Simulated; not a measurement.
# GaBPN: one candidate of a structure search, part 2 of 3

Where does this trial cell of GaBPN go when cell and atoms are let free?

DFT PBE, scalar-relativistic, plane waves, PAW. Earlier steps stand in the parts before.

**4. Coarse relaxation**

input.yaml

```yaml
crystal:
  lattice:
    - [3.8747005, 0.0, 0.0]
    - [-1.93735025, 3.35558906, 0.0]
    - [0.0, 0.0, 4.47734161]
  atoms:
    - { symbol: Ga, position: [0.66666667, 0.33333333, 0.42438] }
    - { symbol: B, position: [0.0, 0.0, 0.56510597] }
    - { symbol: P, position: [0.0, 0.0, 0.92930102] }
    - { symbol: "N", position: [0.33333333, 0.66666667, 1.2e-05] }
basis:
  ecutwfc: 420
kpoints:
  mp_grid: { grid: [6, 6, 4] }
hamiltonian:
  xc: pbe
scf:
  occupations: { method: gaussian, width: 0.1 }
  lower_state_search: "off"
output:
  forces: true
  stress: true
  eigenvalues: true
relax:
  adjacent_minimum: "off"
  f_tol: 0.04
  max_steps: 70
  cell: { stress_tol: 0.4 }
```

Run with:

```console
> dft run input.yaml --threads 1 --pin off --max-ram 2560MiB --backend cpu --events-out ev --progress --plain --runs-dir out
```

Output:

```text
Warning: RAYON_NUM_THREADS=1 ignored (pool sized by the plan → 1); use --threads N
Engine: dft, x86_64-unknown-linux-gnu
Pseudopotentials: kind: paw
Pseudopotential: Ga, paw, valence charge 13, recommended cutoff 420 eV (normal), Ga.paw
Pseudopotential: B, paw, valence charge 3, recommended cutoff 420 eV (normal), B.paw
Pseudopotential: P, paw, valence charge 5, recommended cutoff 420 eV (normal), P.paw
Pseudopotential: N, paw, valence charge 5, recommended cutoff 420 eV (normal), N.paw
Functional definition: PBE
  parameter kappa = 0.804
  parameter beta = 0.06672455060314922
  exchange = pbe_x(kappa = kappa, mu = beta*pi^2/3)
  correlation = pbe_c(beta = beta)
Crystal: 4 atoms, lattice volume = 58.214 Å³
Basis set: ecut = 420 eV, 1131 PW (Γ), exchange–correlation on 54×54×60 points (8 copies of the dense FFT grid, shifted against one another)
Bands: 17, of which v1, the nominal top of the filled ones, is band 13 counted from 1 (12 counted from 0)
Symmetry: 6 space group operations
Space group: P3m1 (ITA 156), of the structure as read, at distance tolerance 3.9e-5 Å
k-points: 24 of 144 (time reversal used)
Non-local potential: Ga, projectors of the file, l = 0: 2, l = 1: 2, l = 2: 3, l = 3: 1
Non-local potential: B, projectors of the file, l = 0: 2, l = 1: 2, l = 2: 1
Non-local potential: P, projectors of the file, l = 0: 2, l = 1: 2, l = 2: 2
Non-local potential: N, projectors of the file, l = 0: 2, l = 1: 2, l = 2: 1
PAW form: soft (Blöchl's): semilocal exchange-correlation on the pseudo side does not see the compensation charge
PAW one-centre angular grid: Ga, 590 points (default); XC on 64 Gauss nodes
PAW one-centre angular grid: B, 110 points (default); XC on 64 Gauss nodes
PAW one-centre angular grid: P, 110 points (default); XC on 64 Gauss nodes
PAW one-centre angular grid: N, 110 points (default); XC on 64 Gauss nodes
Initial density: superposition of atomic densities (neutral atoms: chi_scale 0, normalization atom), corrected by the library's trained network
Initial wavefunctions: pseudopotential atomic-orbital guess
Functional: x = pbe(κ = 0.804, μ = 0.2195149727645171), c = pbe(β = 0.06672455060314922)
SCF iter   1: F=—  HF=-5072.981653 eV  |F-HF|=—  |Δ(HF+E_count)|=         —  Δρ=7.22e-3  dr2=1.82e-2  ethr=1.77e-3  ⟨swp⟩=6.1  Hψ=2309  notcnv=0
preconditioner: auto → Kerker (q_TF=auto, 2.385 Å⁻¹)  [metal: Δε(μ)=0.068 eV  Ē_g=11.671 eV  σ=0.100 eV  W_gap=0.37  n_scr=20 (ndim 8)  ℏωp=24.8 eV  f_vac=0.000  D(μ)=2.56/eV (n_scr^D=22)]
SCF iter   2: F=—  HF=-5072.977980 eV  |F-HF|=—  |Δ(HF+E_count)|=   3.67e-3  Δρ=3.43e-3  dr2=4.44e-3  ethr=6.99e-5  ⟨swp⟩=2.0  Hψ=660  notcnv=0
SCF iter   3: F=—  HF=-5072.977956 eV  |F-HF|=—  |Δ(HF+E_count)|=   2.35e-5  Δρ=6.69e-4  dr2=3.26e-4  ethr=1.71e-5  ⟨swp⟩=3.0  Hψ=746  notcnv=0
SCF iter   4: F=—  HF=-5072.977883 eV  |F-HF|=—  |Δ(HF+E_count)|=   7.32e-5  Δρ=3.77e-4  dr2=7.41e-5  ethr=1.26e-6  ⟨swp⟩=2.0  Hψ=718  notcnv=0
SCF iter   5: F=—  HF=-5072.977875 eV  |F-HF|=—  |Δ(HF+E_count)|=   8.62e-6  Δρ=1.06e-4  dr2=9.13e-6  ethr=2.85e-7  ⟨swp⟩=2.2  Hψ=722  notcnv=0
SCF iter   6: F=—  HF=-5072.977881 eV  |F-HF|=—  |Δ(HF+E_count)|=   6.02e-6  Δρ=3.08e-5  dr2=9.56e-7  ethr=3.51e-8  ⟨swp⟩=2.3  Hψ=633  notcnv=0
SCF iter   7: F=-5072.977881 eV  HF=-5072.977881 eV  |F-HF|=1.82e-9  |Δ(HF+E_count)|=   5.78e-7  Δρ=6.60e-6  dr2=4.54e-8  ethr=3.85e-10  ⟨swp⟩=5.2  Hψ=2135  notcnv=0
SCF 1 converged in 7 iterations: F = -5072.977881 eV  dr2 = 4.54e-8
relax step   1: F+E_penalty+E_count = -5072.97788123 eV  Δ(F+E_penalty+E_count) = +0.000e0 eV  max|allowed force component| = 6.842e0 eV/Å  Δτ_max = 0.0000 Å  P = -3.992 GPa  Ω = 58.214 Å³  (7 SCF iters, dr2 threshold 1.00e-7 eV, accepted)
Crystal: 4 atoms, lattice volume = 53.395 Å³
Basis set: ecut = 420 eV, 1035 PW (Γ), exchange–correlation on 54×54×60 points (8 copies of the dense FFT grid, shifted against one another)
Initial density: handed on by an earlier stage of this run
Initial wavefunctions: those handed on with the density
iter 1 solved again at ethr=1.96e-3 eV; its pass at ethr=3.10e-3 eV (dr2=5.10e-1 eV) is discarded
SCF iter   1: F=—  HF=-5074.161389 eV  |F-HF|=—  |Δ(HF+E_count)|=         —  Δρ=2.07e-2  dr2=5.10e-1  ethr=1.96e-3  ⟨swp⟩=1.0  Hψ=3000  notcnv=0
preconditioner: auto → Kerker (q_TF=auto, 2.420 Å⁻¹)  [metal: Δε(μ)=0.079 eV  Ē_g=12.166 eV  σ=0.100 eV  W_gap=0.40  n_scr=20 (ndim 8)  ℏωp=25.9 eV  f_vac=0.000  D(μ)=2.44/eV (n_scr^D=22)]
SCF iter   2: F=—  HF=-5074.086061 eV  |F-HF|=—  |Δ(HF+E_count)|=   7.53e-2  Δρ=1.15e-2  dr2=1.77e-1  ethr=1.96e-3  ⟨swp⟩=1.7  Hψ=431  notcnv=0
SCF iter   3: F=—  HF=-5074.047569 eV  |F-HF|=—  |Δ(HF+E_count)|=   3.85e-2  Δρ=1.78e-3  dr2=4.01e-3  ethr=6.80e-4  ⟨swp⟩=2.3  Hψ=615  notcnv=0
SCF iter   4: F=—  HF=-5074.047848 eV  |F-HF|=—  |Δ(HF+E_count)|=   2.79e-4  Δρ=1.31e-3  dr2=8.75e-4  ethr=1.54e-5  ⟨swp⟩=2.2  Hψ=803  notcnv=0
SCF iter   5: F=—  HF=-5074.047083 eV  |F-HF|=—  |Δ(HF+E_count)|=   7.64e-4  Δρ=4.04e-4  dr2=1.10e-4  ethr=3.36e-6  ⟨swp⟩=2.1  Hψ=713  notcnv=0
SCF iter   6: F=—  HF=-5074.047139 eV  |F-HF|=—  |Δ(HF+E_count)|=   5.56e-5  Δρ=1.27e-4  dr2=1.17e-5  ethr=4.22e-7  ⟨swp⟩=2.6  Hψ=744  notcnv=0
SCF iter   7: F=—  HF=-5074.047143 eV  |F-HF|=—  |Δ(HF+E_count)|=   4.19e-6  Δρ=3.61e-5  dr2=1.08e-6  ethr=4.50e-8  ⟨swp⟩=2.4  Hψ=632  notcnv=0
SCF iter   8: F=-5074.047144 eV  HF=-5074.047144 eV  |F-HF|=4.61e-9  |Δ(HF+E_count)|=   5.50e-7  Δρ=9.91e-6  dr2=6.95e-8  ethr=1.54e-9  ⟨swp⟩=7.4  Hψ=2246  notcnv=0
SCF 2 converged in 8 iterations: F = -5074.047144 eV  dr2 = 6.95e-8
relax step   2: F+E_penalty+E_count = -5074.04714381 eV  Δ(F+E_penalty+E_count) = -1.069e0 eV  max|allowed force component| = 3.499e0 eV/Å  Δτ_max = 0.0634 Å  P = -3.044 GPa  Ω = 53.395 Å³  energy of the carried Pulay correction = +6.451e-3 eV  (8 SCF iters, dr2 threshold 4.00e-7 eV, accepted)
Crystal: 4 atoms, lattice volume = 49.810 Å³
Basis set: ecut = 420 eV, 957 PW (Γ), exchange–correlation on 54×54×60 points (8 copies of the dense FFT grid, shifted against one another)
iter 1 solved again at ethr=2.21e-3 eV; its pass at ethr=3.10e-3 eV (dr2=5.75e-1 eV) is discarded
SCF iter   1: F=—  HF=-5074.918800 eV  |F-HF|=—  |Δ(HF+E_count)|=         —  Δρ=2.38e-2  dr2=5.75e-1  ethr=2.21e-3  ⟨swp⟩=1.0  Hψ=3164  notcnv=0
preconditioner: auto → none  [metal: Δε(μ)=0.071 eV  Ē_g=12.608 eV  σ=0.100 eV  W_gap=0.34  n_scr=8 (ndim 8)  ℏωp=26.8 eV  f_vac=0.000  D(μ)=2.00/eV (n_scr^D=22)]
SCF iter   2: F=—  HF=-5074.788475 eV  |F-HF|=—  |Δ(HF+E_count)|=   1.30e-1  Δρ=7.53e-3  dr2=4.09e-2  ethr=2.21e-3  ⟨swp⟩=3.2  Hψ=635  notcnv=0
SCF iter   3: F=—  HF=-5074.779405 eV  |F-HF|=—  |Δ(HF+E_count)|=   9.07e-3  Δρ=1.66e-3  dr2=1.54e-3  ethr=1.57e-4  ⟨swp⟩=2.3  Hψ=867  notcnv=0
SCF iter   4: F=—  HF=-5074.779379 eV  |F-HF|=—  |Δ(HF+E_count)|=   2.61e-5  Δρ=8.71e-4  dr2=3.77e-4  ethr=5.93e-6  ⟨swp⟩=2.0  Hψ=717  notcnv=0
SCF iter   5: F=—  HF=-5074.779442 eV  |F-HF|=—  |Δ(HF+E_count)|=   6.30e-5  Δρ=1.51e-4  dr2=6.50e-6  ethr=1.45e-6  ⟨swp⟩=2.0  Hψ=696  notcnv=0
SCF iter   6: F=-5074.779447 eV  HF=-5074.779447 eV  |F-HF|=3.29e-7  |Δ(HF+E_count)|=   4.75e-6  Δρ=3.76e-5  dr2=3.11e-7  ethr=1.54e-9  ⟨swp⟩=9.4  Hψ=2727  notcnv=0
SCF 3 converged in 6 iterations: F = -5074.779447 eV  dr2 = 3.11e-7
relax step   3: F+E_penalty+E_count = -5074.77944698 eV  Δ(F+E_penalty+E_count) = -7.323e-1 eV  max|allowed force component| = 1.096e0 eV/Å  Δτ_max = 0.0433 Å  P = +0.786 GPa  Ω = 49.810 Å³  energy of the carried Pulay correction = +1.163e-2 eV  (6 SCF iters, dr2 threshold 4.00e-7 eV, accepted)
[... from here on, the SCF cycles and remarks between the steps are left out ...]
relax step   4: F+E_penalty+E_count = -5075.14164627 eV  Δ(F+E_penalty+E_count) = -3.622e-1 eV  max|allowed force component| = 2.079e-1 eV/Å  Δτ_max = 0.0290 Å  P = +2.271 GPa  Ω = 49.004 Å³  energy of the carried Pulay correction = +1.284e-2 eV  (7 SCF iters, dr2 threshold 4.00e-7 eV, accepted)
relax step   5: F+E_penalty+E_count = -5075.32340052 eV  Δ(F+E_penalty+E_count) = -1.818e-1 eV  max|allowed force component| = 4.988e-1 eV/Å  Δτ_max = 0.0299 Å  P = +1.445 GPa  Ω = 49.589 Å³  energy of the carried Pulay correction = +1.196e-2 eV  (7 SCF iters, dr2 threshold 4.00e-7 eV, accepted)
relax step   6: F+E_penalty+E_count = -5075.43293781 eV  Δ(F+E_penalty+E_count) = -1.095e-1 eV  max|allowed force component| = 3.409e-1 eV/Å  Δτ_max = 0.0385 Å  P = -0.158 GPa  Ω = 50.128 Å³  energy of the carried Pulay correction = +1.115e-2 eV  (7 SCF iters, dr2 threshold 4.00e-7 eV, accepted)
relax step   7: F+E_penalty+E_count = -5075.44686712 eV  Δ(F+E_penalty+E_count) = -1.393e-2 eV  max|allowed force component| = 7.912e-2 eV/Å  Δτ_max = 0.0348 Å  P = -0.109 GPa  Ω = 50.014 Å³  energy of the carried Pulay correction = +1.132e-2 eV  (7 SCF iters, dr2 threshold 4.00e-7 eV, accepted)
relax step   8: F+E_penalty+E_count = -5075.44839438 eV  Δ(F+E_penalty+E_count) = -1.527e-3 eV  max|allowed force component| = 2.853e-2 eV/Å  Δτ_max = 0.0119 Å  P = -0.022 GPa  Ω = 50.116 Å³  energy of the carried Pulay correction = +1.117e-2 eV  (6 SCF iters, dr2 threshold 4.00e-7 eV, accepted)
relax step   9: F+E_penalty+E_count = -5075.52120971 eV  Δ(F+E_penalty+E_count) = -7.282e-2 eV  max|allowed force component| = 2.255e-2 eV/Å  Δτ_max = 0.0000 Å  P = +1.342 GPa  Ω = 50.116 Å³  stress off target by 4.07e0 GPa  SCF on the basis re-selected at this cell (its energy is not comparable with the rows above)  (7 SCF iters)
relax step  10: F+E_penalty+E_count = -5075.53364331 eV  Δ(F+E_penalty+E_count) = -1.243e-2 eV  max|allowed force component| = 2.953e-1 eV/Å  Δτ_max = 0.0192 Å  P = +0.070 GPa  Ω = 51.054 Å³  energy of the carried Pulay correction = -1.689e-3 eV  (7 SCF iters, dr2 threshold 4.00e-7 eV, accepted)
relax step  11: F+E_penalty+E_count = -5075.54141608 eV  Δ(F+E_penalty+E_count) = -7.773e-3 eV  max|allowed force component| = 3.563e-2 eV/Å  Δτ_max = 0.0233 Å  P = +0.111 GPa  Ω = 51.522 Å³  energy of the carried Pulay correction = -2.660e-3 eV  (6 SCF iters, dr2 threshold 4.00e-7 eV, accepted)
iter 1 solved again at ethr=2.67e-7 eV; its pass at ethr=3.10e-3 eV (dr2=6.95e-5 eV) is discarded
SCF iter   1: F=—  HF=-5075.544194 eV  |F-HF|=—  |Δ(HF+E_count)|=         —  Δρ=4.99e-4  dr2=6.23e-6  ethr=2.67e-7  ⟨swp⟩=3.8  Hψ=3539  notcnv=0
preconditioner: auto → Kerker (q_TF=auto, 2.434 Å⁻¹)  [metal: Δε(μ)=0.049 eV  Ē_g=12.707 eV  σ=0.100 eV  W_gap=0.26  n_scr=10 (ndim 8)  ℏωp=26.4 eV  f_vac=0.000  D(μ)=1.81/eV (n_scr^D=22)]
SCF iter   2: F=—  HF=-5075.544907 eV  |F-HF|=—  |Δ(HF+E_count)|=   7.13e-4  Δρ=2.54e-4  dr2=1.56e-6  ethr=2.40e-8  ⟨swp⟩=2.5  Hψ=672  notcnv=0
SCF iter   3: F=—  HF=-5075.545148 eV  |F-HF|=—  |Δ(HF+E_count)|=   2.41e-4  Δρ=2.25e-5  dr2=9.70e-8  ethr=6.01e-9  ⟨swp⟩=2.0  Hψ=724  notcnv=0
SCF iter   4: F=—  HF=-5075.545149 eV  |F-HF|=—  |Δ(HF+E_count)|=   1.09e-6  Δρ=7.10e-6  dr2=3.45e-8  ethr=3.73e-10  ⟨swp⟩=2.0  Hψ=702  notcnv=0
SCF iter   5: F=—  HF=-5075.545149 eV  |F-HF|=—  |Δ(HF+E_count)|=   3.20e-9  Δρ=3.06e-6  dr2=1.07e-8  ethr=1.33e-10  ⟨swp⟩=2.0  Hψ=573  notcnv=0
SCF iter   6: F=-5075.545149 eV  HF=-5075.545149 eV  |F-HF|=7.64e-11  |Δ(HF+E_count)|=   4.32e-9  Δρ=4.63e-7  dr2=2.49e-10  ethr=9.85e-12  ⟨swp⟩=4.6  Hψ=2007  notcnv=0
SCF 12 converged in 6 iterations: F = -5075.545149 eV  dr2 = 2.49e-10
relax step  12: F+E_penalty+E_count = -5075.54514940 eV  Δ(F+E_penalty+E_count) = -3.733e-3 eV  max|allowed force component| = 3.500e-2 eV/Å  Δτ_max = 0.0000 Å  P = +0.211 GPa  Ω = 51.522 Å³  stress off target by 2.46e-1 GPa  SCF on the basis re-selected at this cell (its energy is not comparable with the rows above)  (6 SCF iters)
basis re-selected at this cell: Δ(F+E_penalty+E_count) = -3.733e-3 eV, ΔP = +0.099 GPa vs the last step (what re-selecting the basis moved, of the pressure what is left beyond the Pulay correction that the steps carried, after the strain that the cell walked since its last selection, with what the two solves' SCF thresholds leave and, on support functions, any second-order correction that the steps lacked; it is no measure of the basis error at this ecutwfc). This SCF's stress stands 2.46e-1 GPa from its target on what of the cell is left free (relax.cell.stress_tol is 4.00e-1 GPa) and its largest allowed force component is 3.50e-2 eV/Å (relax.f_tol is 4.00e-2 eV/Å): within both
SCF converged after 6 iterations
Free energy (F): -5075.545149 eV
Harris-Foulkes:  -5075.545149 eV  (|F-HF|=7.64e-11)
Internal energy: -5075.536118 eV  (E = F + TS)
E sigma→0 (E₀):  -5075.540634 eV
Entropy (-TS):   -0.009031 eV (-2.258 meV/atom)
Fermi energy:    8.937515 eV
--- Per-component energies (eV) ---
  E_band       = -25.204491
  E_kinetic    = 360.460698
  E_local      = -2320.360999  (includes V_loc(G=0)·N_el)
  E_nonlocal   = 513.558284
  E_hartree    = 1043.519388
  E_xc         = -222.209738
  E_vxc        = -232.407623  (∫ρ·V_xc dr)
  E_paw        = -2759.472086  (= ΣΔE_a)
  E_vpaw       = -433.493848  (= ΣTr[D̂ρ^β])
  E_aug_tail   = -0.000029  (compensation charges beyond the density's cutoff)
  E_ewald      = -1691.031637
  E_smearing   = -0.009031  (= −TS)
  E_closure    = -0.000000  (closes the sum)
  Σ components = -5075.545149   (vs F -5075.545149, Δ=0.00e0)
--- Forces (eV/Å), atoms counted from 1 ---
  atom   1  Ga    -0.00000000     0.00000000     0.03319493
  atom   2  B     -0.00000000    -0.00000000     0.03245419
  atom   3  P      0.00000000    -0.00000000    -0.03499374
  atom   4  N      0.00000000     0.00000000    -0.03063938
  max |Σ_I F_I| component: 1.60e-5 eV/Å
--- Stress (GPa, compression-positive) ---
        0.246080       0.000000       0.000000
        0.000000       0.246080       0.000000
        0.000000       0.000000       0.139607
  P = ⅓ Tr σ = 0.2106 GPa (2.106 kbar)
--- Band table (eV; the first three rows and the last of 24) ---
  k-point 0: bands = ["-9.1622", "-5.8825", "-5.7826", "-5.7826", "-5.6563", "-5.6563", "-2.3072", "0.4191", "4.2242", "4.2242", "5.9707", "7.8132", "9.8701", "9.8701", "12.1078", "12.7607", "12.7607"]
  k-point 1: bands = ["-9.1452", "-5.8831", "-5.7825", "-5.7825", "-5.6563", "-5.6563", "-2.6369", "1.1122", "4.2248", "4.2248", "5.6253", "7.5887", "9.9285", "9.9285", "11.8729", "12.5908", "12.5908"]
  k-point 2: bands = ["-9.1279", "-5.8837", "-5.7825", "-5.7825", "-5.6563", "-5.6563", "-2.8923", "1.8655", "4.2252", "4.2252", "5.0906", "7.4217", "9.9919", "9.9919", "11.6940", "12.4242", "12.4242"]
  k-point 23: bands = ["-6.7068", "-5.8833", "-5.7661", "-5.7318", "-5.6597", "-5.6033", "-3.2584", "0.7510", "1.8528", "3.1939", "4.0379", "6.0831", "7.2165", "10.7827", "12.1587", "12.2525", "13.2226"]
--- Relaxed structure (10 steps of the walk, 10 accepted, 2 SCFs on fresh bases) ---
  F+E_penalty+E_count = -5075.54514940 eV   max|allowed force component| = 3.500e-2 eV/Å   (the final SCF, on the basis selected at the relaxed cell)
  cell:  # Å, volume = 51.5216 Å³
    - [3.245034427280821, 1.412009667723416e-33, 5.780340647316786e-17]
    - [-1.6225172136404105, 2.8102822501802778, -2.8901703236583944e-17]
    - [6.67937037190473e-17, -1.4239617084379888e-32, 5.649629334363096]
  atoms:
    - { symbol: Ga, position: [0.6666666666666666, 0.3333333333333333, 0.4403162486119437] }
    - { symbol: B, position: [9.646903070136459e-19, 1.9035905558923834e-33, 0.5707456810777906] }
    - { symbol: P, position: [-4.622736638061124e-18, -7.738717385512254e-33, 0.9022758712679795] }
    - { symbol: N, position: [0.3333333333333333, 0.6666666666666666, 0.005461189042285961] }
```

It took 80 s on 1 thread of Intel Xeon at 2.50GHz (Skylake/Cascade Lake), shared host; peak memory 0.38 GiB.

Relaxation path:

```csv
step,energy from step 1 (eV/cell),largest force component (eV/Å),pressure (GPa),volume (Å³)
1,0.0000,6.8418,-3.99,58.21
2,-1.0693,3.4986,-3.04,53.40
3,-1.8016,1.0957,0.79,49.81
4,-2.1638,0.2079,2.27,49.00
5,-2.3455,0.4988,1.45,49.59
6,-2.4551,0.3409,-0.16,50.13
7,-2.4690,0.0791,-0.11,50.01
8,-2.4705,0.0285,-0.02,50.12
9,-2.5433,0.0225,1.34,50.12
10,-2.5558,0.2953,0.07,51.05
11,-2.5635,0.0356,0.11,51.52
12,-2.5673,0.0350,0.21,51.52
```

Step 1 is the start. Steps 9, 12 each repeat the geometry before them on a plane-wave basis chosen anew, so the energy can jump there without any move.

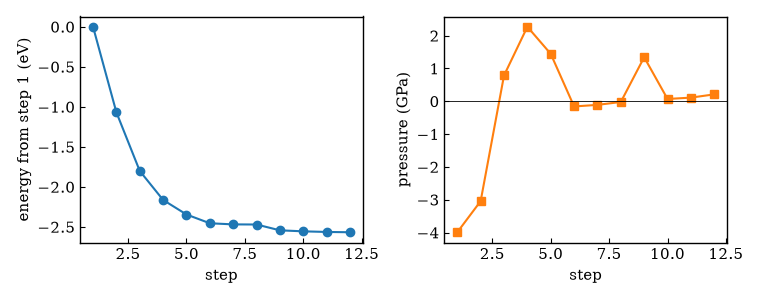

Energy and pressure along the relaxation.

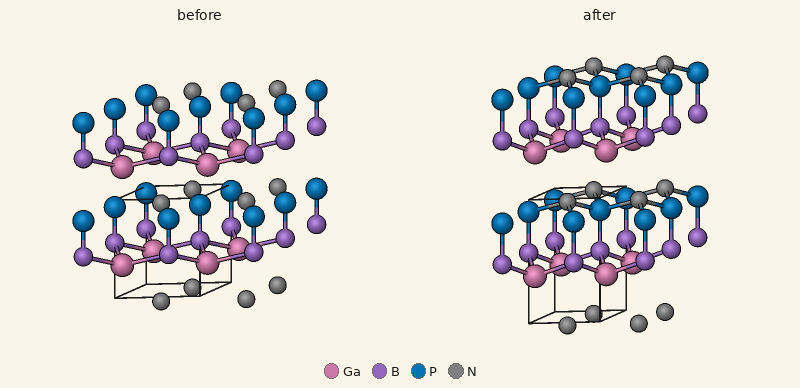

The structure before (left) and after (right) the relaxation, drawn at the same scale.

|  | before | after | change |
| --- | --- | --- | --- |
| a (Å) | 3.875 | 3.245 | -16.3 % |
| b (Å) | 3.875 | 3.245 | -16.3 % |
| c (Å) | 4.477 | 5.650 | +26.2 % |
| volume (Å³/atom) | 14.55 | 12.88 | -11.5 % |
| shortest distance (Å) | 1.631 | 1.873 | +14.9 % |
| space group (0.01 Å) | P3m1 | P3m1 | same |

The run keeps the 6 symmetry operations of the start, so it could not have lowered the symmetry.

**5. Spin check on a coarse mesh**

input.yaml

```yaml
crystal:
  lattice:
    - [3.2450344273, 0.0, 0.0]
    - [-1.6225172136, 2.8102822502, 0.0]
    - [0.0, 0.0, 5.6496293344]
  atoms:
    - { symbol: Ga, position: [0.6666666667, 0.3333333333, 0.4403162486] }
    - { symbol: B, position: [0.0, 0.0, 0.5707456811] }
    - { symbol: P, position: [0.0, 0.0, 0.9022758713] }
    - { symbol: "N", position: [0.3333333333, 0.6666666667, 0.005461189], spin: 1.0 }
basis:
  ecutwfc: 420
kpoints:
  mp_grid: { grid: [6, 6, 4] }
hamiltonian:
  xc: pbe
scf:
  occupations: { method: gaussian, width: 0.1 }
  lower_state_search: "off"
output:
  forces: true
  stress: true
  eigenvalues: true
  populations: true
magnetization:
  spin_polarized: true
```

Run with:

```console
> dft run input.yaml --threads 1 --pin off --max-ram 2560MiB --backend cpu --events-out ev --progress --plain --runs-dir out
```

Output, shortened:

```text
[...]
SCF converged after 18 iterations
Magnetization: 0.0000 μB (13.0000 up, 13.0000 down)
Absolute magnetization: 0.0000 μB (∫|ρ↑−ρ↓|, with the PAW one-centre terms)
Spin contamination: 0.0000 ħ² per cell (⟨S²⟩ above its minimum at these occupations)
[...]
  k-point 0 ↑: bands = ["-9.1622", "-5.8825", "-5.7826", "-5.7826", "-5.6563", "-5.6563", "-2.3072", "0.4191", "4.2242", "4.2242", "5.9707", "7.8132", "9.8701", "9.8701", "12.1078", "12.7607", "12.7607", "16.1470"]
[...]
--- Löwdin populations: 4 sites ---
  site symbol       q [e]    m [muB]
     0     Ga     12.4848     0.0000
     1      B      3.7205     0.0000
     2      P      3.9111     0.0000
     3      N      5.7001     0.0000
  spilling = 0.007056 (of n_electrons = 26.000000)
```

Wall time 19 s (1 thread of Intel Xeon at 2.50GHz (Skylake/Cascade Lake), shared host); peak memory 0.38 GiB.

Site by site:

```tsv
atom	Löwdin electrons
Ga1	12.48
B2	3.72
P3	3.91
N4	5.70
```

The Löwdin counts miss 0.18 of the 26 electrons, which the atomic orbitals do not span, so they are no charges.

The same cell is solved with trial moments on N. The largest site moment that stays is 0.00 μB and the cell's total 0.00 μB. The workflow keeps spin only above 0.25 μB on a site, so the next run goes without spin.

(Part 2 of 3 ends here.)
